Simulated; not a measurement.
# Na: single-point calculation

- system: Na (I4/mmm, 1 atom in the cell)
- method: DFT PBEsol, scalar-relativistic, plane waves, PAW, no spin polarisation

The structure derives from an entry of the Crystallography Open Database. It belongs to a series of runs on one base structure; here: strain +0.015 along x and y, +0.030 along z, atoms carried along.

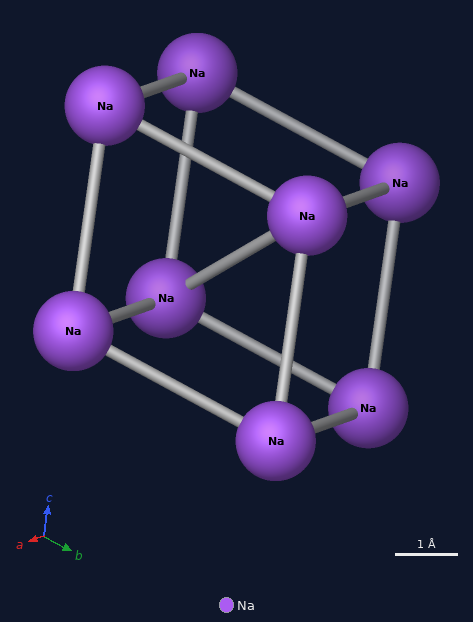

Fig. 1: The input geometry (ball-and-stick view of the cell of the calculation, seen slightly off an axis). An atom can appear more than once, as a periodic image. Near neighbours in the periodic cell (some may lie outside the picture): Na has 8 Na at 3.74 Å.

### Input
```yaml
crystal:
  lattice:
    - [-2.1492625, 2.1492625, 2.181025]
    - [2.1492625, -2.1492625, 2.181025]
    - [2.1492625, 2.1492625, -2.181025]
  atoms:
    - { symbol: Na, position: [0.0, 0.0, 0.0] }
basis:
  ecutwfc: 420
kpoints:
  mp_grid: { grid: [16, 16, 16] }
hamiltonian:
  xc: pbesol
scf:
  occupations: { method: gaussian, width: 0.15 }
output:
  forces: true
  stress: true
  eigenvalues: true
  write_density: true
  write_potential: true
  elf: true
  volumetric_format: npy
```

Hardware: 1 thread of Arm Neoverse V2, 24 GiB of memory available, shared host.

Launched with:
```bash
dft run input.yaml --threads 1 --pin off --max-ram 2560MiB --backend cpu --events-out ev --progress --plain --runs-dir out
```

### What the program printed
```
Engine: dft, aarch64-unknown-linux-gnu
Pseudopotentials: kind: paw
Pseudopotential: Na, paw, valence charge 9, recommended cutoff 420 eV (normal), Na.paw
Functional definition: PBEsol
  exchange = pbesol_x
  correlation = pbesol_c
Crystal: 1 atoms, lattice volume = 40.299 Å³
Basis set: ecut = 420 eV, 783 PW (Γ), exchange–correlation on 54×54×54 points (8 copies of the dense FFT grid, shifted against one another)
Bands: 9, of which v1, the nominal top of the filled ones, is band 5 counted from 1 (4 counted from 0)
Symmetry: 16 space group operations
Space group: I4/mmm (ITA 139), of the structure as read, at distance tolerance 3.4e-5 Å
k-points: 349 of 4096
Non-local potential: Na, projectors of the file, l = 0: 3, l = 1: 2, l = 2: 1
PAW form: soft (Blöchl's): semilocal exchange-correlation on the pseudo side does not see the compensation charge
PAW frozen core: Na, regenerated for the run's functional, and the local potential with it (the file was generated under x = pbe(κ = 0.804, μ = 0.2195149727645171), c = pbe(β = 0.06672455060314922))
PAW one-centre angular grid: Na, 110 points (default); XC on 64 Gauss nodes
Initial density: superposition of atomic densities (neutral atoms: chi_scale 0, normalization atom), corrected by the library's trained network
Initial wavefunctions: pseudopotential atomic-orbital guess
Functional: x = pbesol(κ = 0.804, μ = 0.12345679012345678), c = pbesol(β = 0.046)
SCF iter   1: F=—  HF=-1475.863480 eV  |F-HF|=—  |Δ(HF+E_count)|=         —  Δρ=1.49e-3  dr2=3.99e-4  ethr=1.77e-3  ⟨swp⟩=4.9  Hψ=19592  notcnv=0
preconditioner: auto → Kerker (q_TF=auto, 2.125 Å⁻¹)  [metal: Δε(μ)=0.009 eV  Ē_g=7.461 eV  σ=0.150 eV  W_gap=0.03  n_scr=12 (ndim 8)  ℏωp=5.8 eV  f_vac=0.000  D(μ)=0.48/eV (n_scr^D=0)]
SCF iter   2: F=—  HF=-1475.863002 eV  |F-HF|=—  |Δ(HF+E_count)|=   4.78e-4  Δρ=5.39e-4  dr2=7.25e-5  ethr=4.44e-6  ⟨swp⟩=2.1  Hψ=7104  notcnv=0
SCF iter   3: F=—  HF=-1475.863003 eV  |F-HF|=—  |Δ(HF+E_count)|=   9.86e-7  Δρ=1.42e-4  dr2=9.25e-6  ethr=8.05e-7  ⟨swp⟩=2.1  Hψ=4512  notcnv=0
SCF iter   4: F=—  HF=-1475.863009 eV  |F-HF|=—  |Δ(HF+E_count)|=   5.77e-6  Δρ=1.73e-4  dr2=4.71e-6  ethr=1.03e-7  ⟨swp⟩=2.0  Hψ=4427  notcnv=0
SCF iter   5: F=—  HF=-1475.863004 eV  |F-HF|=—  |Δ(HF+E_count)|=   4.73e-6  Δρ=1.81e-5  dr2=1.34e-7  ethr=5.23e-8  ⟨swp⟩=2.0  Hψ=4427  notcnv=0
SCF iter   6: F=-1475.863004 eV  HF=-1475.863004 eV  |F-HF|=3.92e-9  |Δ(HF+E_count)|=   6.71e-8  Δρ=6.85e-6  dr2=1.46e-8  ethr=1.11e-9  ⟨swp⟩=8.3  Hψ=18006  notcnv=0
SCF 1 converged in 6 iterations: F = -1475.863004 eV  dr2 = 1.46e-8
  greatest PAW one-centre occupation: 0.999 electrons in one spin orbital (limit 2), on the Na atom at site 0 (counted from 0), in its partial waves of l = 0
SCF converged after 6 iterations
Free energy (F): -1475.863004 eV
Harris-Foulkes:  -1475.863004 eV  (|F-HF|=3.92e-9)
Internal energy: -1475.857648 eV  (E = F + TS)
E sigma→0 (E₀):  -1475.860326 eV
Entropy (-TS):   -0.005356 eV (-5.356 meV/atom)
Fermi energy:    1.377723 eV
--- Per-component energies (eV) ---
  E_band       = -243.634973
  E_kinetic    = 119.977910
  E_local      = -1466.952317  (includes V_loc(G=0)·N_el)
  E_nonlocal   = 115.804185
  E_hartree    = 537.550667
  E_xc         = -37.503641
  E_vxc        = -48.467937  (∫ρ·V_xc dr)
  E_paw        = -253.460598  (= ΣΔE_a)
  E_vpaw       = -39.098868  (= ΣTr[D̂ρ^β])
  E_aug_tail   = -0.000019  (compensation charges beyond the density's cutoff)
  E_ewald      = -491.328527
  E_core_change = 0.054694  (= ΣΔE_core)
  E_smearing   = -0.005356  (= −TS)
  E_closure    = 0.000000  (closes the sum)
  Σ components = -1475.863004   (vs F -1475.863004, Δ=0.00e0)
--- Forces (eV/Å), atoms counted from 1 ---
  atom   1  Na     0.00000000     0.00000000     0.00000000
  max |Σ_I F_I| component: 2.10e-31 eV/Å
--- Stress (GPa, compression-positive) ---
       -0.677182       0.000000       0.000000
        0.000000      -0.677182       0.000000
        0.000000       0.000000      -0.692347
  P = ⅓ Tr σ = -0.6822 GPa (-6.822 kbar)
--- Band table (eV; the first three rows and the last of 349) ---
  k-point 0: bands = ["-51.4139", "-23.4834", "-23.4834", "-23.4833", "-1.7224", "12.4943", "12.4943", "12.7037", "13.4224"]
  k-point 1: bands = ["-51.4139", "-23.4844", "-23.4837", "-23.4834", "-1.6570", "11.7545", "12.0364", "12.1825", "12.8135"]
  k-point 2: bands = ["-51.4137", "-23.4873", "-23.4847", "-23.4834", "-1.4611", "10.1807", "11.3183", "11.6329", "12.0879"]
  k-point 348: bands = ["-51.4115", "-23.5033", "-23.5026", "-23.5026", "5.6898", "5.8118", "5.8311", "6.0683", "6.0683"]
```

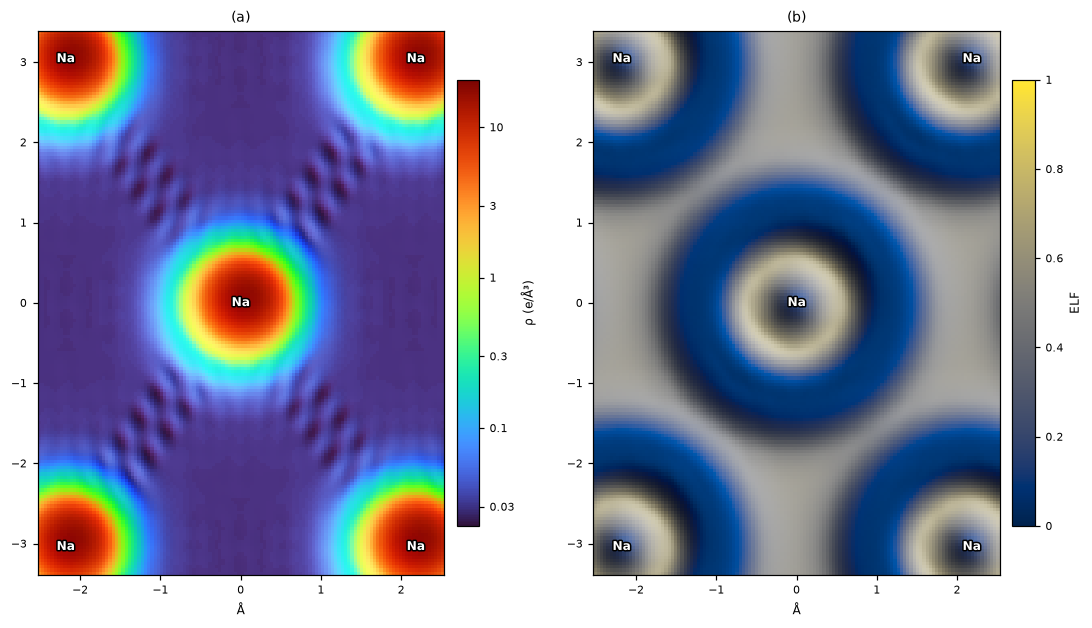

Fig. 2: (a) valence electron density; (b) ELF on the (110) plane of the conventional cell. Na–Na (3.74 Å): the density is about 0.03 e/Å³ at the midpoint; the ELF is about 0.40 at the midpoint (metallic bonding. Away from the nuclei the density in this plane falls to 0.02 e/Å³ at its lowest. The ELF has a maximum of about 0.55 in the space between the atoms. The strong features right at Na lie inside the PAW spheres (semicore, d or f shells) and say nothing about bonding. The fields are those of the smooth PAW valence density.

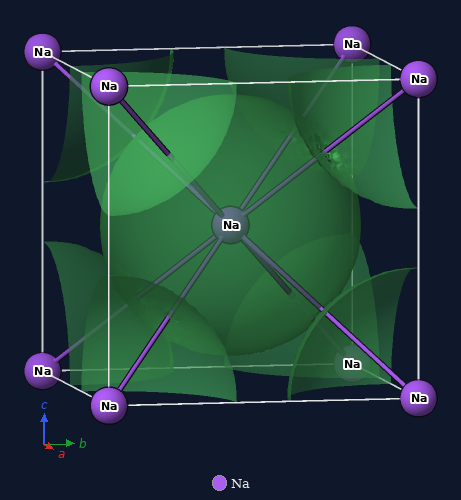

Fig. 3: Isosurface of the ELF at 0.4 (green), seen slightly off an axis. Only the valence region is drawn (cores and ρ < 0.01 e/Å³ removed). Sticks mark near contacts. The outline is the cell set on symmetry axes.

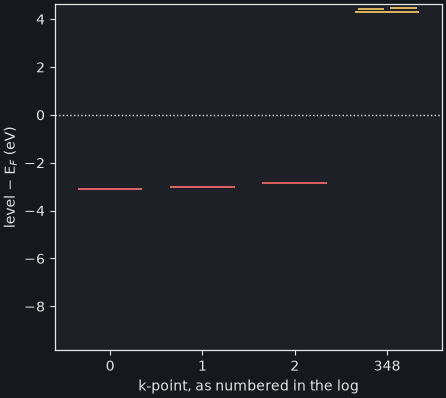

Fig. 4: Kohn–Sham levels near the Fermi level (dotted) at the few k-points that the log prints; levels within 0.02 eV of each other stand side by side. The system is metallic on the full mesh.

### Key numbers

- outcome: converged
- space group (tolerance 0.01 Å): I4/mmm (139)
- electrons treated: 9
- free energy: −1475.8630 eV
- Fermi energy: 1.378 eV
- gap on the k-point mesh: none (metallic)
- pressure: −0.68 GPa
- largest force (length of the vector): under 0.001 eV/Å
- wall time: 6.5 s
- peak memory: 0.38 GiB
